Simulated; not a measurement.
## Run report: Yb₂Sn, geometry relaxation (part 1 of 2)

The run: geometry relaxation of Yb₂Sn (P6₃/mmc, 6 atoms in the cell). Method and program: DFT r2SCAN, scalar-relativistic, plane waves, PAW, no spin polarisation.

The structure derives from an entry of the Crystallography Open Database. Figures and captions count atoms from 1; the log counts them from 0 in places.

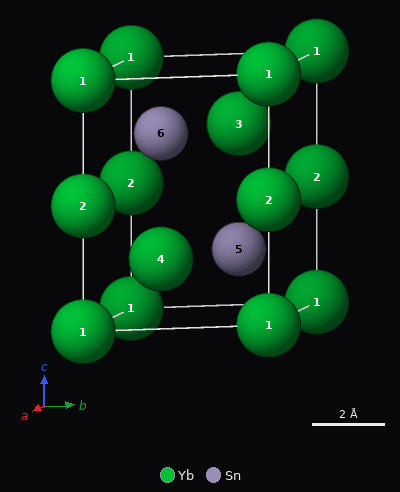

The structure as given in the input (spheres-only view of the cell of the calculation, seen slightly off an axis; atoms are numbered from 1 in the order of the input). An atom can appear more than once, as a periodic image.

Input
```yaml
crystal:
  lattice:
    - [5.38884317, 0.0, 0.0]
    - [-2.69442158, 4.66687508, 0.0]
    - [0.0, 0.0, 7.08646561]
  atoms:
    - { symbol: Yb, position: [0.0, 0.0, 0.0] }
    - { symbol: Yb, position: [0.0, 0.0, 0.5] }
    - { symbol: Yb, position: [0.3333333333, 0.6666666667, 0.75] }
    - { symbol: Yb, position: [0.6666666667, 0.3333333333, 0.25] }
    - { symbol: Sn, position: [0.3333333333, 0.6666666667, 0.25] }
    - { symbol: Sn, position: [0.6666666667, 0.3333333333, 0.75] }
basis:
  ecutwfc: 500
kpoints:
  mp_grid: { grid: [9, 9, 6] }
hamiltonian:
  xc: r2scan
scf:
  occupations: { method: gaussian, width: 0.05 }
output:
  forces: true
  stress: true
  eigenvalues: true
relax:
  adjacent_minimum: "off"
  f_tol: 0.005
  max_steps: 80
  cell: { stress_tol: 0.05 }
```

Launched with:
```bash
dft run input.yaml --threads 8 --pin off --max-ram 14336MiB --backend cpu --events-out ev --progress --plain --runs-dir out
```

The program's output
```
Engine: dft, x86_64-unknown-linux-gnu
Pseudopotentials: kind: paw
Pseudopotential: Yb, paw, valence charge 24, recommended cutoff 500 eV (meta_gga), Yb.paw
Pseudopotential: Sn, paw, valence charge 14, recommended cutoff 500 eV (meta_gga), Sn.paw
Functional definition: r2SCAN
  parameter k0 = 0.174
  parameter k1 = 0.065
  parameter a1 = 4.9479
  exchange = r2scan_x(k0 = k0, k1 = k1, a1 = a1)
  correlation = r2scan_c
Crystal: 6 atoms, lattice volume = 178.218 Å³
Basis set: ecut = 500 eV, 4513 PW (Γ), exchange–correlation on 160×160×216 points (64 copies of the dense FFT grid, shifted against one another)
Bands: 75, of which v1, the nominal top of the filled ones, is band 62 counted from 1 (61 counted from 0)
Symmetry: 24 space group operations
Space group: P63/mmc (ITA 194), of the structure as read, at distance tolerance 5.6e-5 Å
k-points: 48 of 486
Non-local potential: Yb, projectors of the file, l = 0: 3, l = 1: 2, l = 2: 2, l = 3: 3
Non-local potential: Sn, projectors of the file, l = 0: 2, l = 1: 2, l = 2: 2, l = 3: 2
PAW form: soft (Blöchl's): semilocal exchange-correlation on the pseudo side does not see the compensation charge
PAW frozen core: Yb, regenerated for the run's functional (the file was generated under x = pbe(κ = 0.804, μ = 0.2195149727645171), c = pbe(β = 0.06672455060314922))
PAW frozen core: Sn, regenerated for the run's functional (the file was generated under x = pbe(κ = 0.804, μ = 0.2195149727645171), c = pbe(β = 0.06672455060314922))
PAW one-centre angular grid: Yb, 2702 points (default); XC on 160 Gauss nodes
PAW one-centre angular grid: Sn, 590 points (default); XC on 249 of its mesh's 2787 points in the sphere
Initial density: superposition of atomic densities (neutral atoms: chi_scale 0, normalization atom), corrected by the library's trained network
Initial wavefunctions: pseudopotential atomic-orbital guess
Functional: x = r2scan, c = r2scan; τ floored in thin density (d = 2e-4 eV/Å³)
SCF iter   1: F=—  HF=-67305.175061 eV  |F-HF|=—  |Δ(HF+E_count)|=         —  Δρ=3.33e-2  dr2=1.66e0  dr2_τ=1.54e-2  ethr=1.77e-3  ⟨swp⟩=6.6  Hψ=14899  notcnv=0  defer=46
preconditioner: auto → Resta (q_TF=auto, 2.568 Å⁻¹)  ε∞=6.8  [insulator: Δε(μ)=0.080 eV  Ē_g=12.388 eV  σ=0.050 eV  W_gap=0.50  n_scr=52 (ndim 8)  ℏωp=30.0 eV  f_vac=0.000  D(μ)=0.96/eV (n_scr^D=2)  ε∞_Penn≈6.8]
SCF iter   2: F=—  HF=-67309.021734 eV  |F-HF|=—  |Δ(HF+E_count)|=    3.85e0  Δρ=2.68e-1  dr2=1.17e2  dr2_τ=1.14e-1  ethr=1.34e-3  ⟨swp⟩=5.9  Hψ=9627  notcnv=0  defer=517  recentre
preconditioner: auto → Kerker (q_TF=auto, 2.568 Å⁻¹)  [metal: Δε(μ)=0.003 eV  Ē_g=11.509 eV  σ=0.050 eV  W_gap=0.03  n_scr=52 (ndim 8)  ℏωp=30.0 eV  f_vac=0.000  D(μ)=107.22/eV (n_scr^D=3424)]
SCF iter   3: F=—  HF=-67305.167255 eV  |F-HF|=—  |Δ(HF+E_count)|=    3.85e0  Δρ=2.92e-2  dr2=1.30e0  dr2_τ=1.34e-2  ethr=1.34e-3  ⟨swp⟩=3.9  Hψ=9526  notcnv=0  defer=134
SCF iter   4: F=—  HF=-67305.003364 eV  |F-HF|=—  |Δ(HF+E_count)|=   1.64e-1  Δρ=1.96e-2  dr2=6.78e-1  dr2_τ=1.95e-3  ethr=1.05e-3  ⟨swp⟩=2.9  Hψ=5944  notcnv=0  defer=328
SCF iter   5: F=—  HF=-67304.976167 eV  |F-HF|=—  |Δ(HF+E_count)|=   2.72e-2  Δρ=1.48e-2  dr2=3.35e-1  dr2_τ=4.37e-4  ethr=5.46e-4  ⟨swp⟩=3.0  Hψ=3781  notcnv=0  defer=328
SCF iter   6: F=—  HF=-67304.953895 eV  |F-HF|=—  |Δ(HF+E_count)|=   2.23e-2  Δρ=1.45e-2  dr2=4.03e-1  dr2_τ=3.66e-4  ethr=2.70e-4  ⟨swp⟩=3.0  Hψ=5414  notcnv=0  defer=332
SCF iter   7: F=—  HF=-67304.929284 eV  |F-HF|=—  |Δ(HF+E_count)|=   2.46e-2  Δρ=4.06e-3  dr2=2.68e-2  dr2_τ=4.20e-5  ethr=2.70e-4  ⟨swp⟩=2.6  Hψ=3576  notcnv=0  defer=332
SCF iter   8: F=—  HF=-67304.928958 eV  |F-HF|=—  |Δ(HF+E_count)|=   3.26e-4  Δρ=3.27e-3  dr2=1.56e-2  dr2_τ=3.81e-5  ethr=2.16e-5  ⟨swp⟩=1.3  Hψ=3473  notcnv=0  defer=332
SCF iter   9: F=—  HF=-67304.930569 eV  |F-HF|=—  |Δ(HF+E_count)|=   1.61e-3  Δρ=3.97e-3  dr2=2.72e-2  dr2_τ=2.47e-5  ethr=1.26e-5  ⟨swp⟩=1.0  Hψ=3268  notcnv=0  defer=332
SCF iter  10: F=—  HF=-67304.927645 eV  |F-HF|=—  |Δ(HF+E_count)|=   2.92e-3  Δρ=1.04e-3  dr2=1.93e-3  dr2_τ=2.56e-6  ethr=1.26e-5  ⟨swp⟩=2.0  Hψ=4447  notcnv=0  defer=327
SCF iter  11: F=—  HF=-67304.927477 eV  |F-HF|=—  |Δ(HF+E_count)|=   1.69e-4  Δρ=3.08e-4  dr2=1.34e-4  dr2_τ=1.23e-6  ethr=1.56e-6  ⟨swp⟩=2.1  Hψ=5367  notcnv=0  defer=327
SCF iter  12: F=—  HF=-67304.927495 eV  |F-HF|=—  |Δ(HF+E_count)|=   1.84e-5  Δρ=2.85e-4  dr2=1.51e-4  dr2_τ=1.58e-7  ethr=1.08e-7  ⟨swp⟩=2.0  Hψ=5478  notcnv=0  defer=327
SCF iter  13: F=—  HF=-67304.927472 eV  |F-HF|=—  |Δ(HF+E_count)|=   2.28e-5  Δρ=5.60e-5  dr2=4.80e-6  dr2_τ=1.39e-8  ethr=1.08e-7  ⟨swp⟩=1.2  Hψ=3301  notcnv=0  defer=327
SCF iter  14: F=—  HF=-67304.927606 eV  |F-HF|=—  |Δ(HF+E_count)|=   1.34e-4  Δρ=8.52e-5  dr2=1.17e-5  dr2_τ=7.99e-9  ethr=3.87e-9  ⟨swp⟩=2.0  Hψ=6236  notcnv=0  defer=327
SCF iter  15: F=-67304.927605 eV  HF=-67304.927605 eV  |F-HF|=1.66e-8  |Δ(HF+E_count)|=   1.26e-6  Δρ=4.07e-6  dr2=2.75e-8  dr2_τ=2.29e-9  ethr=8.06e-11  ⟨swp⟩=12.8  Hψ=24330  notcnv=0
SCF 1 converged in 15 iterations: F = -67304.927605 eV  dr2 = 2.75e-8
  greatest PAW one-centre occupation: 0.996 electrons in one spin orbital (limit 2), on the Yb atom at site 3 (counted from 0), in its partial waves of l = 0
relax step   1: F+E_penalty+E_count = -67304.92760463 eV  Δ(F+E_penalty+E_count) = +0.000e0 eV  max|allowed force component| = 9.445e-18 eV/Å  Δτ_max = 0.0000 Å  P = -2.187 GPa  Ω = 178.218 Å³  (15 SCF iters, dr2 threshold 1.00e-7 eV, accepted)
Crystal: 6 atoms, lattice volume = 167.527 Å³
Basis set: ecut = 500 eV, 4261 PW (Γ), exchange–correlation on 160×160×216 points (64 copies of the dense FFT grid, shifted against one another)
Initial density: handed on by an earlier stage of this run
Initial wavefunctions: those handed on with the density
iter 1 solved again at ethr=1.94e-4 eV; its pass at ethr=3.10e-3 eV (dr2=2.40e-1 eV) is discarded
SCF iter   1: F=—  HF=-67304.657873 eV  |F-HF|=—  |Δ(HF+E_count)|=         —  Δρ=1.39e-2  dr2=2.48e-1  dr2_τ=1.62e-1  ethr=1.94e-4  ⟨swp⟩=2.4  Hψ=16062  notcnv=0
preconditioner: auto → Kerker (q_TF=auto, 2.595 Å⁻¹)  [metal: Δε(μ)=0.009 eV  Ē_g=12.049 eV  σ=0.050 eV  W_gap=0.10  n_scr=52 (ndim 8)  ℏωp=30.9 eV  f_vac=0.000  D(μ)=5.76/eV (n_scr^D=40)]
SCF iter   2: F=—  HF=-67305.268598 eV  |F-HF|=—  |Δ(HF+E_count)|=   6.11e-1  Δρ=2.76e-2  dr2=1.03e0  dr2_τ=5.81e-3  ethr=1.94e-4  ⟨swp⟩=3.1  Hψ=7817  notcnv=0  recentre
preconditioner: auto → Resta (q_TF=auto, 2.595 Å⁻¹)  ε∞=7.3  [insulator: Δε(μ)=0.082 eV  Ē_g=12.333 eV  σ=0.050 eV  W_gap=0.64  n_scr=52 (ndim 8)  ℏωp=30.9 eV  f_vac=0.000  D(μ)=1.08/eV (n_scr^D=2)  ε∞_Penn≈7.3]
SCF iter   3: F=—  HF=-67305.005967 eV  |F-HF|=—  |Δ(HF+E_count)|=   2.63e-1  Δρ=9.95e-4  dr2=1.73e-3  dr2_τ=1.50e-4  ethr=1.94e-4  ⟨swp⟩=3.0  Hψ=7280  notcnv=0  defer=341
SCF iter   4: F=—  HF=-67305.006068 eV  |F-HF|=—  |Δ(HF+E_count)|=   1.01e-4  Δρ=1.87e-3  dr2=4.58e-3  dr2_τ=3.40e-5  ethr=1.40e-6  ⟨swp⟩=2.0  Hψ=6253  notcnv=0  defer=341
SCF iter   5: F=—  HF=-67305.006683 eV  |F-HF|=—  |Δ(HF+E_count)|=   6.15e-4  Δρ=2.90e-3  dr2=1.38e-2  dr2_τ=2.21e-5  ethr=1.40e-6  ⟨swp⟩=2.0  Hψ=5216  notcnv=0  defer=341  recentre
SCF iter   6: F=—  HF=-67305.005785 eV  |F-HF|=—  |Δ(HF+E_count)|=   8.99e-4  Δρ=6.25e-4  dr2=6.35e-4  dr2_τ=6.43e-6  ethr=1.40e-6  ⟨swp⟩=2.0  Hψ=6156  notcnv=0  defer=341
SCF iter   7: F=—  HF=-67305.005797 eV  |F-HF|=—  |Δ(HF+E_count)|=   1.27e-5  Δρ=2.44e-4  dr2=9.27e-5  dr2_τ=4.07e-6  ethr=5.12e-7  ⟨swp⟩=1.0  Hψ=3259  notcnv=0  defer=341
SCF iter   8: F=—  HF=-67305.005967 eV  |F-HF|=—  |Δ(HF+E_count)|=   1.70e-4  Δρ=2.07e-4  dr2=6.51e-5  dr2_τ=6.40e-7  ethr=7.48e-8  ⟨swp⟩=2.0  Hψ=3818  notcnv=0  defer=341
SCF iter   9: F=—  HF=-67305.005986 eV  |F-HF|=—  |Δ(HF+E_count)|=   1.85e-5  Δρ=3.71e-4  dr2=2.21e-4  dr2_τ=2.97e-7  ethr=5.25e-8  ⟨swp⟩=2.0  Hψ=6141  notcnv=0  defer=341  recentre
SCF iter  10: F=—  HF=-67305.005967 eV  |F-HF|=—  |Δ(HF+E_count)|=   1.93e-5  Δρ=7.27e-5  dr2=9.47e-6  dr2_τ=1.48e-7  ethr=5.25e-8  ⟨swp⟩=2.0  Hψ=4549  notcnv=0  defer=341
SCF iter  11: F=-67305.005967 eV  HF=-67305.005967 eV  |F-HF|=4.65e-7  |Δ(HF+E_count)|=   4.82e-7  Δρ=1.74e-5  dr2=4.87e-7  dr2_τ=8.24e-9  ethr=4.84e-10  ⟨swp⟩=8.9  Hψ=18655  notcnv=0
SCF 2 converged in 11 iterations: F = -67305.005967 eV  dr2 = 4.87e-7
  greatest PAW one-centre occupation: 0.997 electrons in one spin orbital (limit 2), on the Yb atom at site 1 (counted from 0), in its partial waves of l = 0
relax step   2: F+E_penalty+E_count = -67305.00596656 eV  Δ(F+E_penalty+E_count) = -7.836e-2 eV  max|allowed force component| = 2.689e-17 eV/Å  Δτ_max = 0.0000 Å  P = +0.212 GPa  Ω = 167.527 Å³  energy of the carried Pulay correction = +1.037e-3 eV  (11 SCF iters, dr2 threshold 6.00e-7 eV, accepted)
Crystal: 6 atoms, lattice volume = 168.020 Å³
Basis set: ecut = 500 eV, 4249 PW (Γ), exchange–correlation on 160×160×216 points (64 copies of the dense FFT grid, shifted against one another)
iter 1 solved again at ethr=5.19e-7 eV; its pass at ethr=3.10e-3 eV (dr2=6.44e-4 eV) is discarded
SCF iter   1: F=—  HF=-67305.003805 eV  |F-HF|=—  |Δ(HF+E_count)|=         —  Δρ=5.41e-4  dr2=5.77e-4  dr2_τ=2.30e-3  ethr=5.19e-7  ⟨swp⟩=3.5  Hψ=17892  notcnv=0
preconditioner: auto → Kerker (q_TF=auto, 2.594 Å⁻¹)  [metal: Δε(μ)=0.038 eV  Ē_g=12.125 eV  σ=0.050 eV  W_gap=0.38  n_scr=52 (ndim 8)  ℏωp=30.9 eV  f_vac=0.000  D(μ)=3.38/eV (n_scr^D=22)]
SCF iter   2: F=—  HF=-67305.007973 eV  |F-HF|=—  |Δ(HF+E_count)|=   4.17e-3  Δρ=8.58e-4  dr2=1.27e-3  dr2_τ=6.14e-6  ethr=4.65e-7  ⟨swp⟩=2.0  Hψ=6580  notcnv=0  recentre
SCF iter   3: F=—  HF=-67305.007904 eV  |F-HF|=—  |Δ(HF+E_count)|=   6.93e-5  Δρ=6.25e-4  dr2=7.28e-4  dr2_τ=3.91e-6  ethr=4.65e-7  ⟨swp⟩=2.0  Hψ=4906  notcnv=0
SCF iter   4: F=—  HF=-67305.007851 eV  |F-HF|=—  |Δ(HF+E_count)|=   5.28e-5  Δρ=3.22e-4  dr2=2.28e-4  dr2_τ=1.15e-6  ethr=4.65e-7  ⟨swp⟩=1.0  Hψ=3600  notcnv=0
SCF iter   5: F=—  HF=-67305.007946 eV  |F-HF|=—  |Δ(HF+E_count)|=   9.54e-5  Δρ=1.47e-4  dr2=7.33e-5  dr2_τ=2.60e-6  ethr=1.84e-7  ⟨swp⟩=2.1  Hψ=3971  notcnv=0
SCF iter   6: F=—  HF=-67305.007940 eV  |F-HF|=—  |Δ(HF+E_count)|=   5.84e-6  Δρ=8.62e-5  dr2=2.30e-5  dr2_τ=1.22e-7  ethr=5.91e-8  ⟨swp⟩=2.0  Hψ=3759  notcnv=0
SCF iter   7: F=—  HF=-67305.007939 eV  |F-HF|=—  |Δ(HF+E_count)|=   1.00e-6  Δρ=9.24e-5  dr2=1.16e-5  dr2_τ=1.33e-7  ethr=1.85e-8  ⟨swp⟩=2.0  Hψ=5402  notcnv=0
SCF iter   8: F=—  HF=-67305.007939 eV  |F-HF|=—  |Δ(HF+E_count)|=   6.55e-7  Δρ=2.05e-5  dr2=7.60e-7  dr2_τ=1.57e-8  ethr=9.38e-9  ⟨swp⟩=1.2  Hψ=3609  notcnv=0
SCF iter   9: F=—  HF=-67305.007939 eV  |F-HF|=—  |Δ(HF+E_count)|=   4.42e-7  Δρ=3.31e-5  dr2=2.04e-6  dr2_τ=1.05e-8  ethr=3.60e-10  ⟨swp⟩=6.4  Hψ=17081  notcnv=0
SCF iter  10: F=-67305.007939 eV  HF=-67305.007939 eV  |F-HF|=3.71e-7  |Δ(HF+E_count)|=   5.70e-8  Δρ=1.66e-5  dr2=4.07e-7  dr2_τ=2.14e-9  ethr=3.60e-10  ⟨swp⟩=2.2  Hψ=13376  notcnv=0
SCF 3 converged in 10 iterations: F = -67305.007939 eV  dr2 = 4.07e-7
relax step   3: F+E_penalty+E_count = -67305.00793876 eV  Δ(F+E_penalty+E_count) = -1.972e-3 eV  max|allowed force component| = 4.626e-17 eV/Å  Δτ_max = 0.0000 Å  P = +0.003 GPa  Ω = 168.020 Å³  energy of the carried Pulay correction = +9.854e-4 eV  (10 SCF iters, dr2 threshold 4.46e-7 eV, accepted)
Basis set: ecut = 500 eV, 4249 PW (Γ), exchange–correlation on 160×160×200 points (64 copies of the dense FFT grid, shifted against one another)
Initial wavefunctions: pseudopotential atomic-orbital guess (no wavefunctions were taken with the density)
iter 1 solved again at ethr=7.84e-8 eV; its pass at ethr=3.10e-3 eV (dr2=9.72e-5 eV) is discarded
SCF iter   1: F=—  HF=-67305.007301 eV  |F-HF|=—  |Δ(HF+E_count)|=         —  Δρ=3.40e-5  dr2=5.26e-7  dr2_τ=1.79e-6  ethr=7.84e-8  ⟨swp⟩=3.7  Hψ=24772  notcnv=0
preconditioner: auto → Kerker (q_TF=auto, 2.594 Å⁻¹)  [metal: Δε(μ)=0.036 eV  Ē_g=12.123 eV  σ=0.050 eV  W_gap=0.36  n_scr=52 (ndim 8)  ℏωp=30.9 eV  f_vac=0.000  D(μ)=3.36/eV (n_scr^D=22)]
SCF iter   2: F=—  HF=-67305.007230 eV  |F-HF|=—  |Δ(HF+E_count)|=   7.14e-5  Δρ=7.93e-5  dr2=8.99e-6  dr2_τ=5.62e-8  ethr=4.24e-10  ⟨swp⟩=2.5  Hψ=7455  notcnv=0
SCF iter   3: F=—  HF=-67305.007229 eV  |F-HF|=—  |Δ(HF+E_count)|=   9.86e-7  Δρ=3.04e-5  dr2=1.30e-6  dr2_τ=4.53e-8  ethr=4.24e-10  ⟨swp⟩=2.0  Hψ=6579  notcnv=0
SCF iter   4: F=—  HF=-67305.007230 eV  |F-HF|=—  |Δ(HF+E_count)|=   1.32e-6  Δρ=9.49e-5  dr2=1.50e-5  dr2_τ=2.69e-8  ethr=4.24e-10  ⟨swp⟩=3.0  Hψ=6819  notcnv=0  recentre
SCF iter   5: F=—  HF=-67305.007229 eV  |F-HF|=—  |Δ(HF+E_count)|=   1.30e-6  Δρ=9.71e-6  dr2=1.63e-7  dr2_τ=2.70e-9  ethr=4.24e-10  ⟨swp⟩=2.4  Hψ=6533  notcnv=0
SCF iter   6: F=—  HF=-67305.007229 eV  |F-HF|=—  |Δ(HF+E_count)|=   1.19e-8  Δρ=2.38e-6  dr2=9.21e-9  dr2_τ=3.59e-10  ethr=1.31e-10  ⟨swp⟩=2.0  Hψ=4242  notcnv=0
SCF iter   7: F=—  HF=-67305.007229 eV  |F-HF|=—  |Δ(HF+E_count)|=   4.16e-9  Δρ=2.07e-6  dr2=5.72e-9  dr2_τ=1.41e-10  ethr=7.43e-12  ⟨swp⟩=2.0  Hψ=5437  notcnv=0
SCF iter   8: F=—  HF=-67305.007229 eV  |F-HF|=—  |Δ(HF+E_count)|=  1.46e-10  Δρ=5.57e-7  dr2=6.12e-10  dr2_τ=9.92e-12  ethr=4.61e-12  ⟨swp⟩=2.7  Hψ=5028  notcnv=0
SCF iter   9: F=—  HF=-67305.007229 eV  |F-HF|=—  |Δ(HF+E_count)|=  8.73e-11  Δρ=2.20e-7  dr2=1.10e-10  dr2_τ=1.30e-12  ethr=1.00e-12  ⟨swp⟩=2.5  Hψ=5825  notcnv=0
SCF iter  10: F=-67305.007229 eV  HF=-67305.007229 eV  |F-HF|=4.37e-11  |Δ(HF+E_count)|=  2.91e-11  Δρ=2.88e-8  dr2=3.12e-12  dr2_τ=7.33e-14  ethr=1.00e-12  ⟨swp⟩=5.0  Hψ=13678  notcnv=0
SCF 4 converged in 10 iterations: F = -67305.007229 eV  dr2 = 3.12e-12
relax step   4: F+E_penalty+E_count = -67305.00722864 eV  Δ(F+E_penalty+E_count) = +7.101e-4 eV  max|allowed force component| = 3.354e-17 eV/Å  Δτ_max = 0.0000 Å  P = -0.005 GPa  Ω = 168.020 Å³  stress off target by 1.14e-2 GPa  SCF on the basis re-selected at this cell (its energy is not comparable with the rows above)  (10 SCF iters)
```

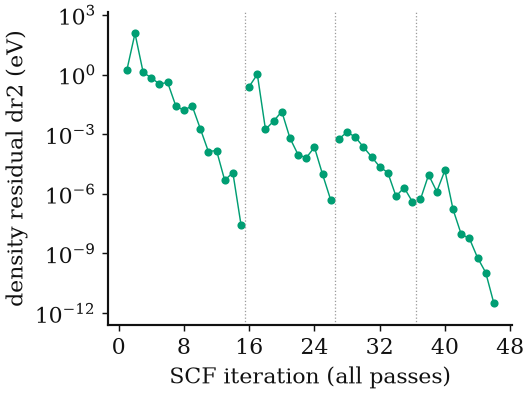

Convergence of the self-consistent field: density residual dr2 against the SCF iteration. The dotted lines part the SCF passes of the relaxation: geometry steps, rejected trials and re-solves on a re-selected basis. The passes take 15, 11, 10 and 10 iterations.

The r2SCAN cell relaxation behind this (6 atoms in its input) took 16 s of wall time on 8 threads of AMD EPYC 9R45 (Zen 5), with a peak memory of 1.7 GiB. The host was shared, so the time is rough. The program was a development build.
